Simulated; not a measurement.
## Li5SbO5 (C2/m): V_Li (site 1), q = +1

Aim: the structure, spin and electronic states of V_Li (site 1) in Li5SbO5 (C2/m) with charge +1. The model is a cell of 88 host atoms with 1 Li taken out.

Program: an electronic-structure code. Level of theory: plane-wave PAW DFT, PBEsol; relaxation and single points of a defect supercell at fixed charge in a uniform background. Results are calculated unless marked as measured.

## 1. The structure

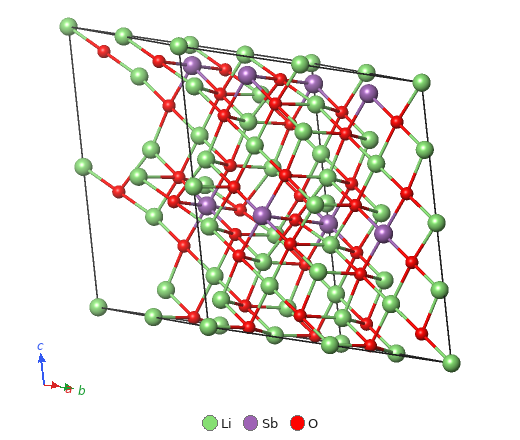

The starting structure, seen slightly off an axis (lithium green, antimony purple, oxygen red). Bonds to atoms that aren't drawn are left out. Some periodic images of atoms are drawn too.

The cell holds 87 atoms: 39 Li, 8 Sb and 40 O. Cell: a = 10.478 Å, b = 10.478 Å, c = 11.601 Å, α = 107.4°, β = 107.4°, γ = 45.2°. It derives from Li5SbO5 (space group C2/m). Nearest the centre at fractional (0.656, 0.656, 0.570): O73 at 2.00 Å, O66 at 2.05 Å, O44 at 2.05 Å, O86 at 2.07 Å, O84 at 2.22 Å, Li25 at 2.62 Å, Li47 at 2.62 Å, Li60 at 2.67 Å. The cell carries charge +1.

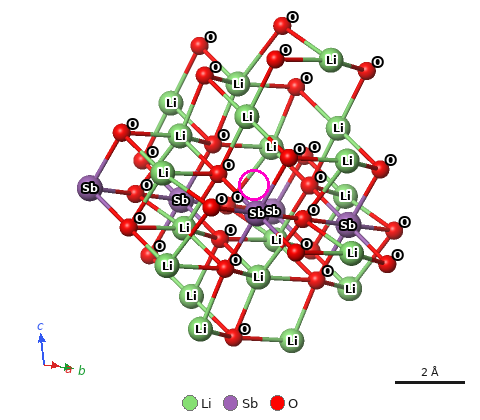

The atoms within 5 Å of the centre. A ring marks the centre wherever it is empty.

As a file:

```xyz
87
Lattice="9.6725 -4.0286 -0.0043 9.6725 4.0286 -0.0043 -3.7619 0.0000 10.9737" Properties=species:S:1:pos:R:3 pbc="T T T"
Li    1.5529    0.0000    3.6041
Li   -0.9405    0.0000    2.7434
Li    5.0423    0.0000    4.7159
Li    2.7493    0.0000    0.7667
Li    6.2387    0.0000    1.8784
Sb    0.0000    0.0000    0.0000
O    -0.1504    0.0000    4.5302
O     4.8363    0.0000   -0.0021
O     6.8633    0.0000    3.7355
O     0.9282    0.0000    1.7471
O     7.9420    0.0000    0.9524
Li   -0.3281    0.0000    9.0909
Li   -2.8214    0.0000    8.2302
Li    3.1614    0.0000   10.2027
Li    0.8683    0.0000    6.2535
Li    4.3578    0.0000    7.3653
Sb   -1.8809    0.0000    5.4868
O    -2.0313    0.0000   10.0170
O     2.9553    0.0000    5.4847
O     4.9824    0.0000    9.2223
O    -0.9527    0.0000    7.2339
O     6.0611    0.0000    6.4392
Li    6.3891    2.0143    3.6020
Li    3.8958    2.0143    2.7413
Li    9.8786    2.0143    4.7137
Li    7.5855    2.0143    0.7645
Li   11.0750    2.0143    1.8763
Sb    4.8363    2.0143   -0.0021
O     4.6858    2.0143    4.5281
O     9.6725    2.0143   -0.0043
O    11.6996    2.0143    3.7333
O     5.7645    2.0143    1.7450
O    12.7783    2.0143    0.9502
Li    4.5082    2.0143    9.0888
Li    2.0149    2.0143    8.2281
Li    7.9977    2.0143   10.2006
Li    5.7046    2.0143    6.2514
Li    9.1941    2.0143    7.3631
Sb    2.9553    2.0143    5.4847
O     2.8049    2.0143   10.0149
O     7.7916    2.0143    5.4826
O     9.8187    2.0143    9.2202
O     3.8836    2.0143    7.2318
O    10.8974    2.0143    6.4371
Li    6.3891   -2.0143    3.6020
Li    3.8958   -2.0143    2.7413
Li    9.8786   -2.0143    4.7137
Li    7.5855   -2.0143    0.7645
Li   11.0750   -2.0143    1.8763
Sb    4.8363   -2.0143   -0.0021
O     4.6858   -2.0143    4.5281
O     9.6725   -2.0143   -0.0043
O    11.6996   -2.0143    3.7333
O     5.7645   -2.0143    1.7450
O    12.7783   -2.0143    0.9502
Li    4.5082   -2.0143    9.0888
Li    2.0149   -2.0143    8.2281
Li    7.9977   -2.0143   10.2006
Li    5.7046   -2.0143    6.2514
Li    9.1941   -2.0143    7.3631
Sb    2.9553   -2.0143    5.4847
O     2.8049   -2.0143   10.0149
O     7.7916   -2.0143    5.4826
O     9.8187   -2.0143    9.2202
O     3.8836   -2.0143    7.2318
O    10.8974   -2.0143    6.4371
Li   11.2254    0.0000    3.5999
Li    8.7321    0.0000    2.7391
Li   14.7149    0.0000    4.7116
Li   12.4218    0.0000    0.7624
Li   15.9112    0.0000    1.8742
Sb    9.6725    0.0000   -0.0043
O     9.5221    0.0000    4.5259
O    14.5088    0.0000   -0.0064
O    16.5359    0.0000    3.7312
O    10.6008    0.0000    1.7428
O    17.6145    0.0000    0.9481
Li    9.3445    0.0000    9.0867
Li    6.8511    0.0000    8.2260
Li   12.8339    0.0000   10.1984
Li   14.0303    0.0000    7.3610
Sb    7.7916    0.0000    5.4826
O     7.6412    0.0000   10.0127
O    12.6279    0.0000    5.4804
O    14.6549    0.0000    9.2180
O     8.7198    0.0000    7.2296
O    15.7336    0.0000    6.4349
```

The host's dielectric constants go in as inputs: (3.28, 3.42, 3.24) for the electrons alone, principal values (10.17, 11.71, 14.19) with the ions, from a response run on this crystal (DFPT, PBEsol) at that run's own cell.

The cell's shortest repeat is 8.1 Å.

## 2. Geometry, PBEsol

Random displacements of about 0.05 Å break the site symmetry at the start, so that the relaxation can reach a distorted minimum if there is one. Forces are taken at one point at (¼, ¼, ¼). The cell holds 1 electron fewer than the neutral one, with a uniform background that keeps it neutral on the whole.

A first try with fixed occupations did not converge (80 cycles in all, 64 s). This run has a Fermi–Dirac width of 0.01 eV.

Contents of qp1.relax_smeared/input.yaml:

```yaml
crystal:
  lattice:
    - [4.83626049, -2.01428815, -0.002135]
    - [4.83626049, 2.01428815, -0.002135]
    - [-1.88092547, 0.0, 5.48682516]
  atoms:
    - { symbol: Li, position: [0.28832333, 0.28832333, 0.65709259] }
    - { symbol: Li, position: [0.0, 0.0, 0.5] }
    - { symbol: Li, position: [0.6885477, 0.6885477, 0.86002782] }
    - { symbol: Li, position: [0.3114523, 0.3114523, 0.13997218] }
    - { symbol: Li, position: [0.71167667, 0.71167667, 0.34290741] }
    - { symbol: Sb, position: [0.0, 0.0, 0.0] }
    - { symbol: O, position: [0.14502679, 0.14502679, 0.82576217] }
    - { symbol: O, position: [0.5, 0.5, 0.0] }
    - { symbol: O, position: [0.84208943, 0.84208943, 0.68146151] }
    - { symbol: O, position: [0.15791057, 0.15791057, 0.31853849] }
    - { symbol: O, position: [0.85497321, 0.85497321, 0.17423783] }
  supercell: [2, 2, 2]
  defects: [{ vacancy: 80 }]
total_charge: 1
basis:
  ecutwfc: 420
  xc_grid: 2
hamiltonian:
  xc: pbesol
kpoints:
  mp_grid: { grid: [1, 1, 1], shift: [0.25, 0.25, 0.25] }
scf:
  occupations: { method: fermi_dirac, width: 0.01 }
  max_iter: 80
output:
  forces: true
  charged_corrections:
    epsilon: [3.28, 3.42, 3.24]
    static_epsilon: [[14.06, 0.0, 0.71], [0.0, 11.71, 0.0], [0.71, 0.0, 10.3]]
relax:
  f_tol: 0.02
  max_steps: 80
  random_displacement: { amplitude: 0.05, seed: 3417 }
checkpoint:
  write: "../qp1.relax_smeared.run"
  compress: false
  write_wavefunctions: true
  write_every: 100000
```

Command:

```bash
$ dft run input.yaml --threads 4 --pin off --max-ram 7536MiB --backend cpu --events-out ev --progress --plain --runs-dir out
```

Numbers of over 12 decimals in the logs are rounded to 6 here.

The program printed:

```text
[... repeated set-up lines and file paths are left out, and long positions are rounded to six places ...]
Engine: dft, aarch64-unknown-linux-gnu
Pseudopotentials: kind: paw
Pseudopotential: Li, paw, valence charge 3, recommended cutoff 420 eV (normal), Li.paw
Pseudopotential: Sb, paw, valence charge 15, recommended cutoff 420 eV (normal), Sb.paw
Pseudopotential: O, paw, valence charge 6, recommended cutoff 420 eV (normal), O.paw
Functional definition: PBEsol
  exchange = pbesol_x
  correlation = pbesol_c
Crystal: 87 atoms, lattice volume = 855.080 Å³
Basis set: ecut = 420 eV, 16739 PW (Γ), exchange–correlation on 144×144×160 points (8 copies of the dense FFT grid, shifted against one another)
Bands: 325, of which v1, the nominal top of the filled ones, is band 238 counted from 1 (237 counted from 0)
Symmetry: 1 space group operations
k-points: 1
Non-local potential: Li, projectors of the file, l = 0: 3, l = 1: 2, l = 2: 1
Non-local potential: Sb, projectors of the file, l = 0: 2, l = 1: 2, l = 2: 2, l = 3: 2
Non-local potential: O, projectors of the file, l = 0: 2, l = 1: 2, l = 2: 1
PAW form: soft (Blöchl's): semilocal exchange-correlation on the pseudo side does not see the compensation charge
PAW frozen core: Sb, regenerated for the run's functional, and the local potential with it (the file was generated under x = pbe(κ = 0.804, μ = 0.219515), c = pbe(β = 0.066725))
PAW frozen core: O, regenerated for the run's functional, and the local potential with it (the file was generated under x = pbe(κ = 0.804, μ = 0.219515), c = pbe(β = 0.066725))
PAW one-centre angular grid: Li, 110 points (default); XC on 64 Gauss nodes
PAW one-centre angular grid: Sb, 590 points (default); XC on 64 Gauss nodes
PAW one-centre angular grid: O, 110 points (default); XC on 64 Gauss nodes
Initial density: superposition of atomic densities (neutral atoms scaled as one to the charged cell's electrons: chi_scale 0, normalization atom), corrected by the library's trained network
Initial wavefunctions: pseudopotential atomic-orbital guess
Functional: x = pbesol(κ = 0.804, μ = 0.123457), c = pbesol(β = 0.046)
SCF iter   1: F=—  HF=-81682.161374 eV  |F-HF|=—  |Δ(HF+E_count)|=         —  Δρ=2.46e-2  dr2=7.95e0  ethr=1.77e-3  ⟨swp⟩=5.0  Hψ=1284  notcnv=0  defer=61
preconditioner: auto → Resta (q_TF=auto, 2.475 Å⁻¹)  ε∞=3.3  [insulator: Δε(μ)=0.208 eV  Ē_g=14.918 eV  σ=0.010 eV  W_gap=1.00  n_scr=210 (ndim 8)  ℏωp=22.6 eV  f_vac=0.091  D(μ)=0.01/eV (n_scr^D=0)  ε∞_Penn≈3.3]
SCF iter   2: F=—  HF=-81682.414778 eV  |F-HF|=—  |Δ(HF+E_count)|=   2.53e-1  Δρ=3.09e-2  dr2=9.95e0  ethr=1.67e-3  ⟨swp⟩=2.0  Hψ=538  notcnv=0  defer=82
SCF iter   3: F=—  HF=-81681.264904 eV  |F-HF|=—  |Δ(HF+E_count)|=    1.15e0  Δρ=2.48e-2  dr2=7.44e0  ethr=1.67e-3  ⟨swp⟩=2.0  Hψ=395  notcnv=0  defer=82
SCF iter   4: F=—  HF=-81681.107686 eV  |F-HF|=—  |Δ(HF+E_count)|=   1.57e-1  Δρ=1.84e-2  dr2=4.36e0  ethr=1.56e-3  ⟨swp⟩=1.0  Hψ=243  notcnv=0  defer=82
SCF iter   5: F=—  HF=-81680.957510 eV  |F-HF|=—  |Δ(HF+E_count)|=   1.50e-1  Δρ=8.65e-3  dr2=1.06e0  ethr=9.15e-4  ⟨swp⟩=1.0  Hψ=243  notcnv=0  defer=82
SCF iter   6: F=—  HF=-81680.938928 eV  |F-HF|=—  |Δ(HF+E_count)|=   1.86e-2  Δρ=1.08e-2  dr2=1.16e0  ethr=2.23e-4  ⟨swp⟩=1.0  Hψ=374  notcnv=0  defer=82
SCF iter   7: F=—  HF=-81680.917623 eV  |F-HF|=—  |Δ(HF+E_count)|=   2.13e-2  Δρ=7.50e-3  dr2=7.55e-1  ethr=2.23e-4  ⟨swp⟩=2.0  Hψ=247  notcnv=0  defer=82
SCF iter   8: F=—  HF=-81680.892118 eV  |F-HF|=—  |Δ(HF+E_count)|=   2.55e-2  Δρ=3.17e-3  dr2=1.24e-1  ethr=1.59e-4  ⟨swp⟩=1.0  Hψ=243  notcnv=0  defer=82
SCF iter   9: F=—  HF=-81680.888246 eV  |F-HF|=—  |Δ(HF+E_count)|=   3.87e-3  Δρ=2.21e-3  dr2=6.50e-2  ethr=2.60e-5  ⟨swp⟩=1.0  Hψ=243  notcnv=0  defer=82
SCF iter  10: F=—  HF=-81680.885363 eV  |F-HF|=—  |Δ(HF+E_count)|=   2.88e-3  Δρ=1.37e-3  dr2=2.41e-2  ethr=1.37e-5  ⟨swp⟩=2.0  Hψ=245  notcnv=0  defer=82
SCF iter  11: F=—  HF=-81680.883999 eV  |F-HF|=—  |Δ(HF+E_count)|=   1.36e-3  Δρ=9.06e-4  dr2=8.98e-3  ethr=5.06e-6  ⟨swp⟩=2.0  Hψ=244  notcnv=0  defer=82
SCF iter  12: F=—  HF=-81680.883039 eV  |F-HF|=—  |Δ(HF+E_count)|=   9.60e-4  Δρ=6.61e-4  dr2=5.38e-3  ethr=1.89e-6  ⟨swp⟩=1.0  Hψ=325  notcnv=0  defer=82
SCF iter  13: F=—  HF=-81680.882740 eV  |F-HF|=—  |Δ(HF+E_count)|=   2.99e-4  Δρ=4.68e-4  dr2=3.05e-3  ethr=1.13e-6  ⟨swp⟩=1.0  Hψ=243  notcnv=0  defer=82
SCF iter  14: F=—  HF=-81680.882511 eV  |F-HF|=—  |Δ(HF+E_count)|=   2.29e-4  Δρ=2.42e-4  dr2=7.77e-4  ethr=6.40e-7  ⟨swp⟩=1.0  Hψ=243  notcnv=0  defer=82
SCF iter  15: F=—  HF=-81680.882456 eV  |F-HF|=—  |Δ(HF+E_count)|=   5.53e-5  Δρ=1.53e-4  dr2=3.34e-4  ethr=1.63e-7  ⟨swp⟩=1.0  Hψ=243  notcnv=0  defer=82
SCF iter  16: F=—  HF=-81680.882441 eV  |F-HF|=—  |Δ(HF+E_count)|=   1.46e-5  Δρ=1.13e-4  dr2=1.60e-4  ethr=7.01e-8  ⟨swp⟩=1.0  Hψ=243  notcnv=0  defer=82
SCF iter  17: F=—  HF=-81680.882429 eV  |F-HF|=—  |Δ(HF+E_count)|=   1.15e-5  Δρ=6.68e-5  dr2=5.68e-5  ethr=3.36e-8  ⟨swp⟩=1.0  Hψ=243  notcnv=0  defer=82
SCF iter  18: F=—  HF=-81680.882424 eV  |F-HF|=—  |Δ(HF+E_count)|=   5.04e-6  Δρ=4.17e-5  dr2=1.99e-5  ethr=1.19e-8  ⟨swp⟩=1.0  Hψ=243  notcnv=0  defer=82
SCF iter  19: F=-81680.882416 eV  HF=-81680.882423 eV  |F-HF|=7.70e-6  |Δ(HF+E_count)|=   8.87e-7  Δρ=2.68e-5  dr2=8.60e-6  ethr=2.10e-9  ⟨swp⟩=3.0  Hψ=766  notcnv=0
SCF 1 converged in 19 iterations: F = -81680.882416 eV  dr2 = 8.60e-6
  greatest PAW one-centre occupation: 1.000 electrons in one spin orbital (limit 2), on the Li atom at site 2 (counted from 0), in its partial waves of l = 0
relax step   1: F+E_penalty+E_count = -81680.88241574 eV  Δ(F+E_penalty+E_count) = +0.000e0 eV  max|allowed force component| = 2.619e0 eV/Å  Δτ_max = 0.0000 Å  (19 SCF iters, dr2 threshold 1.00e-5 eV, accepted)
[... the SCF cycles and remarks between the steps are left out from here to the last step ...]
relax step   2: F+E_penalty+E_count = -81682.01506962 eV  Δ(F+E_penalty+E_count) = -1.133e0 eV  max|allowed force component| = 9.108e-1 eV/Å  Δτ_max = 0.1109 Å  (12 SCF iters, dr2 threshold 1.00e-4 eV, accepted)
relax step   3: F+E_penalty+E_count = -81682.37639613 eV  Δ(F+E_penalty+E_count) = -3.613e-1 eV  max|allowed force component| = 1.479e-1 eV/Å  Δτ_max = 0.1428 Å  (14 SCF iters, dr2 threshold 5.18e-5 eV, accepted)
relax step   4: F+E_penalty+E_count = -81682.39314637 eV  Δ(F+E_penalty+E_count) = -1.675e-2 eV  max|allowed force component| = 5.397e-2 eV/Å  Δτ_max = 0.0498 Å  (13 SCF iters, dr2 threshold 1.37e-6 eV, accepted)
[...]
relax step  10: F+E_penalty+E_count = -81682.39612336 eV  Δ(F+E_penalty+E_count) = -4.078e-5 eV  max|allowed force component| = 4.502e-3 eV/Å  Δτ_max = 0.0018 Å  (9 SCF iters, accepted)
relax step  11: F+E_penalty+E_count = -81682.39616211 eV  Δ(F+E_penalty+E_count) = -3.876e-5 eV  max|allowed force component| = 4.174e-3 eV/Å  Δτ_max = 0.0036 Å  (10 SCF iters, accepted)
relax step  12: F+E_penalty+E_count = -81682.39621253 eV  Δ(F+E_penalty+E_count) = -5.042e-5 eV  max|allowed force component| = 8.160e-3 eV/Å  Δτ_max = 0.0064 Å  (9 SCF iters, accepted)
relax step  13: F+E_penalty+E_count = -81682.39637696 eV  Δ(F+E_penalty+E_count) = -1.644e-4 eV  max|allowed force component| = 2.034e-2 eV/Å  Δτ_max = 0.0221 Å  (12 SCF iters, accepted)
relax step  14: F+E_penalty+E_count = -81682.39617304 eV  Δ(F+E_penalty+E_count) = +2.039e-4 eV  max|allowed force component| = 4.321e-2 eV/Å  Δτ_max = 0.0666 Å  (13 SCF iters, dr2 threshold 4.14e-7 eV, rejected (line search))
SCF iter   1: F=—  HF=-81682.399658 eV  |F-HF|=—  |Δ(HF+E_count)|=         —  Δρ=1.56e-3  dr2=1.84e-2  ethr=2.37e-5  ⟨swp⟩=5.0  Hψ=828  notcnv=0  defer=82
SCF iter   2: F=—  HF=-81682.398048 eV  |F-HF|=—  |Δ(HF+E_count)|=   1.61e-3  Δρ=6.86e-4  dr2=3.85e-3  ethr=3.87e-6  ⟨swp⟩=2.0  Hψ=575  notcnv=0  defer=82
SCF iter   3: F=—  HF=-81682.397903 eV  |F-HF|=—  |Δ(HF+E_count)|=   1.45e-4  Δρ=4.76e-4  dr2=2.96e-3  ethr=8.09e-7  ⟨swp⟩=2.0  Hψ=440  notcnv=0  defer=82
SCF iter   4: F=—  HF=-81682.397728 eV  |F-HF|=—  |Δ(HF+E_count)|=   1.74e-4  Δρ=2.82e-4  dr2=1.31e-3  ethr=6.23e-7  ⟨swp⟩=2.0  Hψ=280  notcnv=0  defer=82
SCF iter   5: F=—  HF=-81682.397640 eV  |F-HF|=—  |Δ(HF+E_count)|=   8.83e-5  Δρ=1.64e-4  dr2=3.77e-4  ethr=2.75e-7  ⟨swp⟩=1.0  Hψ=243  notcnv=0  defer=82
SCF iter   6: F=—  HF=-81682.397638 eV  |F-HF|=—  |Δ(HF+E_count)|=   1.69e-6  Δρ=9.82e-5  dr2=1.49e-4  ethr=7.92e-8  ⟨swp⟩=1.0  Hψ=243  notcnv=0  defer=82
SCF iter   7: F=—  HF=-81682.397632 eV  |F-HF|=—  |Δ(HF+E_count)|=   6.62e-6  Δρ=6.13e-5  dr2=5.91e-5  ethr=3.13e-8  ⟨swp⟩=2.0  Hψ=272  notcnv=0  defer=82
SCF iter   8: F=—  HF=-81682.397173 eV  |F-HF|=—  |Δ(HF+E_count)|=   4.59e-4  Δρ=3.56e-5  dr2=1.87e-5  ethr=1.24e-8  ⟨swp⟩=2.0  Hψ=335  notcnv=0  defer=82
SCF iter   9: F=—  HF=-81682.397172 eV  |F-HF|=—  |Δ(HF+E_count)|=   1.32e-6  Δρ=2.08e-5  dr2=5.63e-6  ethr=3.94e-9  ⟨swp⟩=2.0  Hψ=248  notcnv=0  defer=82
SCF iter  10: F=—  HF=-81682.397171 eV  |F-HF|=—  |Δ(HF+E_count)|=   3.71e-7  Δρ=1.50e-5  dr2=2.78e-6  ethr=1.18e-9  ⟨swp⟩=2.0  Hψ=262  notcnv=0  defer=82
SCF iter  11: F=—  HF=-81682.397171 eV  |F-HF|=—  |Δ(HF+E_count)|=   1.71e-7  Δρ=1.04e-5  dr2=1.31e-6  ethr=5.84e-10  ⟨swp⟩=1.0  Hψ=243  notcnv=0  defer=82
SCF iter  12: F=—  HF=-81682.397171 eV  |F-HF|=—  |Δ(HF+E_count)|=   1.24e-7  Δρ=6.41e-6  dr2=5.09e-7  ethr=2.76e-10  ⟨swp⟩=1.0  Hψ=243  notcnv=0  defer=82
SCF iter  13: F=—  HF=-81682.397171 eV  |F-HF|=—  |Δ(HF+E_count)|=   4.37e-8  Δρ=3.78e-6  dr2=1.58e-7  ethr=1.07e-10  ⟨swp⟩=2.0  Hψ=244  notcnv=0  defer=82
SCF iter  14: F=-81682.397171 eV  HF=-81682.397171 eV  |F-HF|=4.89e-8  |Δ(HF+E_count)|=   1.31e-8  Δρ=2.19e-6  dr2=5.56e-8  ethr=2.10e-11  ⟨swp⟩=4.0  Hψ=768  notcnv=0
SCF 15 converged in 14 iterations: F = -81682.397171 eV  dr2 = 5.56e-8
relax step  15: F+E_penalty+E_count = -81682.39717080 eV  Δ(F+E_penalty+E_count) = -7.938e-4 eV  max|allowed force component| = 6.646e-3 eV/Å  Δτ_max = 0.0333 Å  (14 SCF iters, accepted)
NSCF: frozen V_eff on 1 k-points
the band table was solved once a step of the walk had ended and its energy, with any forces and stress, was formed, with the checks that follow a solve (1387 applications of the Hamiltonian). They found nothing against the state; [...]
SCF converged after 14 iterations
Free energy (F): -81682.397171 eV
Harris-Foulkes:  -81682.397171 eV  (|F-HF|=4.89e-8)
Internal energy: -81682.365635 eV  (E = F + TS)
E sigma→0 (E₀):  -81682.381403 eV
Entropy (-TS):   -0.031535 eV (-0.362 meV/atom)
Fermi energy:    4.743309 eV
--- Per-component energies (eV) ---
  E_band       = -5073.098804
  E_kinetic    = 9586.977236
  E_local      = -36255.449096  (includes V_loc(G=0)·N_el)
  E_nonlocal   = 3634.821411
  E_hartree    = 14509.757341
  E_xc         = -4455.913632
  E_vxc        = -5090.106902  (∫ρ·V_xc dr)
  E_paw        = -42935.783953  (= ΣΔE_a)
  E_vpaw       = -5968.956795  (= ΣTr[D̂ρ^β])
  E_aug_tail   = 0.098042  (compensation charges beyond the density's cutoff)
  E_ewald      = -25770.939356
  E_core_change = 4.066372  (= ΣΔE_core)
  E_smearing   = -0.031535  (= −TS)
  E_closure    = 0.000000  (closes the sum)
  E_deformation_potential = 16.289231  (in the stress; not in F)
  Σ components = -81682.397171   (vs F -81682.397171, Δ=0.00e0)
--- Forces (eV/Å), atoms counted from 1 ---
  atom   1  Li    -0.00192675     0.00000202     0.00090206
  atom   2  Li    -0.00088219     0.00089944    -0.00114217
  [... 22 atoms left out ...]
  atom  25  Li    -0.00103112    -0.00079001     0.00416601
  [... 12 atoms left out ...]
  atom  38  Li    -0.00056496     0.00278681    -0.00350766
  [... 5 atoms left out ...]
  atom  44  O     -0.00006963     0.00127093    -0.00023890
  [... 2 atoms left out ...]
  atom  47  Li    -0.00152172    -0.00205038     0.00118983
  [... 12 atoms left out ...]
  atom  60  Li     0.00025383    -0.00109835    -0.00168988
  [... 5 atoms left out ...]
  atom  66  O     -0.00086646    -0.00067261    -0.00135958
  atom  67  Li    -0.00002300    -0.00008652     0.00105407
  [... 5 atoms left out ...]
  atom  73  O      0.00367982    -0.00312226    -0.00178696
  [... 10 atoms left out ...]
  atom  84  O      0.00183333    -0.00432197    -0.00157262
  [... 1 atom left out ...]
  atom  86  O      0.00411242    -0.00073567     0.00455293
  [... 1 atom left out ...]
  max |Σ_I F_I| component: 1.24e-4 eV/Å
--- Charged-cell corrections in eV (Makov–Payne, q = +1.000 e, ε = [[14.060, 0.000, 0.710], [0.000, 11.710, 0.000], [0.710, 0.000, 10.300]]) ---
  F (periodic)     = -81682.397171  (uncorrected; the corrections below are reported, never added to it)
  E_corr1          = +0.174125  (monopole, q²α_M/2ε̄L, of the cell on which ε is isotropic)
  F Makov-Payne    = -81682.223046  (F + E_corr1; no measured alignment; for a localised charge, not one spread in a band: unchecked)
  no potential alignment in this run, which stands beside a crystal: run the host's input off dft write-host-input, and read the two finished runs by dft place-levels (neither reads a slab, a wire or a sheet, whose cell leaves a vacuum)
--- Band table (eV) ---
  k-point 0: bands = ["-37.5157", "-37.5016", "-37.4704", "-37.4453", [... 317 left out ...] "17.0617", "17.1438", "17.1796", "17.3962"]
--- Relaxed structure (15 steps of the walk, 14 accepted, 0 SCFs on fresh bases) ---
  F+E_penalty+E_count = -81682.39717080 eV   max|allowed force component| = 6.646e-3 eV/Å
  atoms:
    - { symbol: Li, position: [0.144873, 0.144675, 0.330748] }
    - { symbol: Li, position: [-0.000308, 0.002304, 0.250037] }
    [... 22 atoms left out ...]
    - { symbol: Li, position: [0.353496, 0.837367, 0.433916] }
    [... 12 atoms left out ...]
    - { symbol: Li, position: [0.366758, 0.850957, 0.672011] }
    [... 5 atoms left out ...]
    - { symbol: O, position: [0.410923, 0.946969, 0.587994] }
    [... 2 atoms left out ...]
    - { symbol: Li, position: [0.838895, 0.353199, 0.435316] }
    [... 12 atoms left out ...]
    - { symbol: Li, position: [0.846227, 0.367121, 0.668706] }
    [... 5 atoms left out ...]
    - { symbol: O, position: [0.948338, 0.409737, 0.588367] }
    - { symbol: Li, position: [0.643014, 0.641961, 0.331222] }
    [... 5 atoms left out ...]
    - { symbol: O, position: [0.569128, 0.565978, 0.405778] }
    [... 10 atoms left out ...]
    - { symbol: O, position: [0.760372, 0.759610, 0.502055] }
    [... 1 atom left out ...]
    - { symbol: O, position: [0.568109, 0.579687, 0.664722] }
    [... 1 atom left out ...]
```

It took 4.6 min on 4 threads of Arm Neoverse V1, shared host; peak memory 1.9 GiB.

[end of part 1 of 2]

[Logs are printed without paths, hosts, clocks, repeated set-up lines and the standing remarks that a program may print on its own settings, such as how far it seeks lower states.]

[Hosts, paths, dates, database ids (printed as entryN), source tags and the programs' standing remarks are cut or masked in the printed files.]

[A defect's name tells the site on which it was built; relaxed atoms can leave that site.]

[For some hosts the program warned that the k-mesh of the response run may be too coarse for force constants and the static dielectric constant; such warnings are not shown here.]
